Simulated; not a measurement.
**Single-point calculation of AlSi$_{2}$H$_{7}$O$_{3}$**

- system: AlSi$_{2}$H$_{7}$O$_{3}$
- method: RKS B3LYP-D4/def2-TZVPP

The geometry comes from this level: PBE0-D4/def2-TZVP.

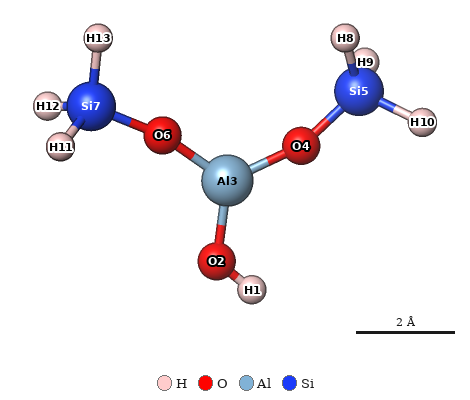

Fig. 1: The structure as given in the input (ball-and-stick view, seen at a tilt; atoms are numbered from 1 in the order of the input). Sticks mark near contacts. Bond lengths as drawn: Al–O 1.67 to 1.68 Å, H–O 0.96 Å, H–Si 1.49 Å and O–Si 1.62 to 1.63 Å.

Summary:

```tsv
quantity	value
outcome	converged
total energy	−28620.3752 eV
mean-field energy	−28619.9196 eV
dispersion energy	−0.4556 eV
SCF solution under orbital rotations	stable
hardware	4 CPU threads and a GPU, shared host
wall time	4.9 s (CPU time 3.1 s)
peak memory	1.3 GiB
```

Input:
```yaml
crystal:
  periodic: [false, false, false]
  atoms:
    - {symbol: H, position_ang: [1.806298, 0.989115, 1.658912]}
    - {symbol: O, position_ang: [0.950094, 0.568887, 1.603284]}
    - {symbol: Al, position_ang: [0.092574, 0.450402, 0.158657]}
    - {symbol: O, position_ang: [0.713235, 1.069940, -1.268896]}
    - {symbol: Si, position_ang: [0.850669, 1.485500, -2.834172]}
    - {symbol: O, position_ang: [-1.397506, -0.301516, 0.174987]}
    - {symbol: Si, position_ang: [-2.781054, -1.072989, 0.530754]}
    - {symbol: H, position_ang: [-0.487441, 1.736576, -3.433861]}
    - {symbol: H, position_ang: [1.519504, 0.395330, -3.592921]}
    - {symbol: H, position_ang: [1.667356, 2.722217, -2.950494]}
    - {symbol: H, position_ang: [-3.433763, -0.450855, 1.713450]}
    - {symbol: H, position_ang: [-2.507437, -2.504231, 0.828053]}
    - {symbol: H, position_ang: [-3.710924, -0.994346, -0.626737]}
basis:
  gaussian: {orbitals: def2-TZVPP}
hamiltonian: {xc: {name: B3LYP}, dispersion: d4}
```

Launched with:
```bash
dft run in.yaml --threads 4 --pin off --events-out ev --progress --plain --max-ram 66560MiB --backend cuda --devices 0, --max-vram 37GiB
```

The program's output:
```
Functional definition: B3LYP
  name "B3LYP"
  cite "Stephens, Devlin, Chabalowski & Frisch, J. Phys. Chem. 98, 11623 (1994) doi:10.1021/j100096a001"
  cite "Becke, Phys. Rev. A 38, 3098 (1988) doi:10.1103/PhysRevA.38.3098"
  cite "Lee, Yang & Parr, Phys. Rev. B 37, 785 (1988) doi:10.1103/PhysRevB.37.785"
  cite "Vosko, Wilk & Nusair, Can. J. Phys. 58, 1200 (1980) doi:10.1139/p80-159"
  parameter a0 = 0.2
  parameter ax = 0.72
  parameter ac = 0.81
  exchange = (1 - a0 - ax)*slater_x + ax*b88_x + a0*exact_x
  correlation = (1 - ac)*vwn_rpa_c + ac*lyp_c
1741 factors; their error is unknown
mean field evaluation 1: about -28602.7360 eV, gradient 1.0e2 eV
mean field evaluation 2: about -28556.5362 eV, gradient 1.9e2 eV
mean field evaluation 4: about -28619.8347 eV, gradient 5.3e0 eV
mean field evaluation 8: about -28619.8807 eV, gradient 3.8e-1 eV
mean field evaluation 16: about -28619.9192 eV, gradient 9.4e-5 eV
mean field -28619.91921486 eV, -1051.7626318683 hartree, gradient 1.5e-5 eV, S^2 0.000000; 0 other end points of the search recorded, 0 dependent functions left out
reference -28619.91956478 eV, -1051.7626447275 hartree; 36, 36 occupied and 281, 281 virtual orbitals, 1741 factors
Total energy: -28620.37515764 eV, -1051.7793874561 hartree
```

Hardware: one NVIDIA H100 GPU, with 4 threads of AMD EPYC 7R13. The machine and GPU were shared, and the program was a development build.
